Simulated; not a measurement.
# Formation energy of C_N in AlN

C on an N site (C_N) in AlN (P6₃mc), in a supercell of 128 atoms. The energies are PBEsol results of an electronic-structure code. Formation energies are given with chemical potentials of the pure elements. For N that is the N-rich limit. Other conditions shift all charge states alike, by an amount that depends on the compounds of C too. Each straight piece belongs to one charge state, whose charge is the slope; dots mark the transition levels.

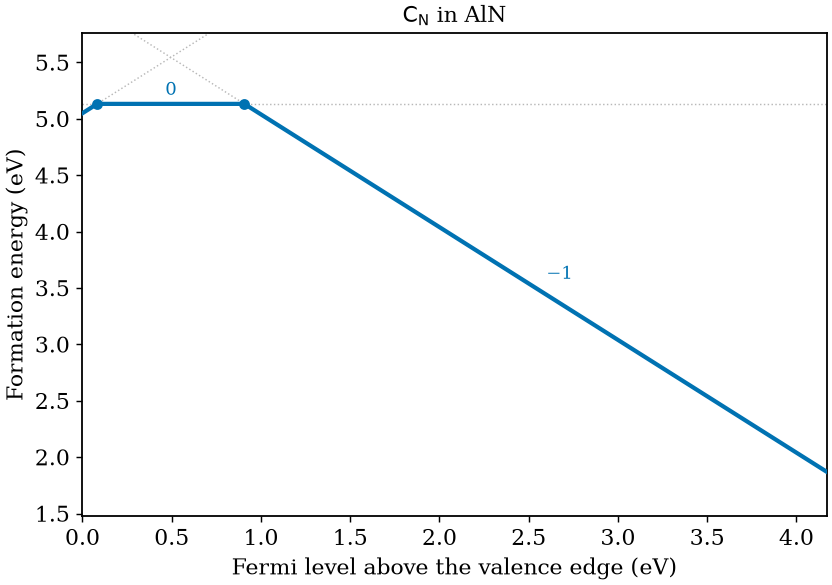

From the valence edge to the conduction edge the lowest charge state goes +1 → 0 → −1. The transition levels are ε(+1/0) = 0.08 eV and ε(0/−1) = 0.91 eV, counted from the valence edge. ε(+1/0) lies so close to a band edge that a cell of 128 atoms can't tell it from a shallow level.

| charge state | formation energy at the valence edge (eV) | at the conduction edge (eV) |
| --- | --- | --- |
| +1 | 5.05 | 9.22 |
| 0 | 5.13 | 5.13 |
| −1 | 6.04 | 1.87 |

Charge states from +1 to −1 were run. The corrections for finite cell size reach 0.22 eV. PBEsol gives a gap of 4.17 eV, probably less than the measured one, and it can misplace deep levels by an eV or more. C is taken from the pure element. If one of its compounds is more stable under these conditions, the defect costs more, by the same amount in every charge state.

Values given without a source come from calculations.

Measured cost of this study's runs, whether or not they are used above, on shared hosts:

| run | level | formula | atoms | charge | k-mesh | cutoff | hardware | runs | wall time |
| --- | --- | --- | --- | --- | --- | --- | --- | --- | --- |
| DFPT phonons | PBEsol | AlN | 4 | 0 | 9×9×5 | 420 eV | 10 threads of AMD EPYC 7R13 (Zen 3) | 1 | 8.4 s |
| relaxation of atoms | PBEsol | AlN | 128 | 0 | 1×1×1 | 420 eV | 1 × NVIDIA H100 80GB HBM3 with 10 threads of AMD EPYC 7R13 (Zen 3) | 2 | 2.4 to 5.3 s each |
| SCF | PBEsol | AlN | 4 | 0 | 10×10×6 | 420 eV | 10 threads of AMD EPYC 7R13 (Zen 3) | 1 | 0.42 s |
| SCF | PBEsol | AlN | 128 | 0 | 1×1×1 | 420 eV | 1 × NVIDIA H100 80GB HBM3 with 10 threads of AMD EPYC 7R13 (Zen 3) | 1 | 1.5 s |
| relaxation of atoms | PBEsol | Al64CN63 | 128 | -1 to +1 | 1×1×1 | 420 eV | 1 × NVIDIA H100 80GB HBM3 with 10 threads of AMD EPYC 7R13 (Zen 3) | 2 | 7.1 to 13 s each |
| relaxation of atoms | PBEsol, spin-polarised | Al64CN63 | 128 | 0 to +1 | 1×1×1 | 420 eV | 1 × NVIDIA H100 80GB HBM3 with 10 threads of AMD EPYC 7R13 (Zen 3) | 2 | 14 s each |
| relaxation of atoms | PBEsol | AlN | 16 | 0 | 2×2×2 | 420 eV | 10 threads of AMD EPYC 7R13 (Zen 3) | 1 | 1.1 s |
| SCF, from a saved state | PBEsol | Al64CN63 | 128 | -1 to +1 | 2×2×2 | 420 eV | 1 × NVIDIA H100 80GB HBM3 with 10 threads of AMD EPYC 7R13 (Zen 3) | 2 | 6.7 to 7.1 s each |
| SCF and fields at the nuclei, from a saved state | PBEsol, spin-polarised | Al64CN63 | 128 | 0 to +1 | 2×2×2 | 420 eV | 1 × NVIDIA H100 80GB HBM3 with 10 threads of AMD EPYC 7R13 (Zen 3) | 2 | 18 s each |
| SCF and bands | PBEsol | AlN | 16 | 0 | 4×4×4 | 420 eV | 10 threads of AMD EPYC 7R13 (Zen 3) | 1 | 6.8 s |
| place-levels (post-processing) | PBEsol | Al64CN63 | 128 | 0 | – | – | 10 threads of AMD EPYC 7R13 (Zen 3) | 1 | 0.33 s |

Each time is that of one step. Some steps read the files of earlier runs, which need not all be listed here.
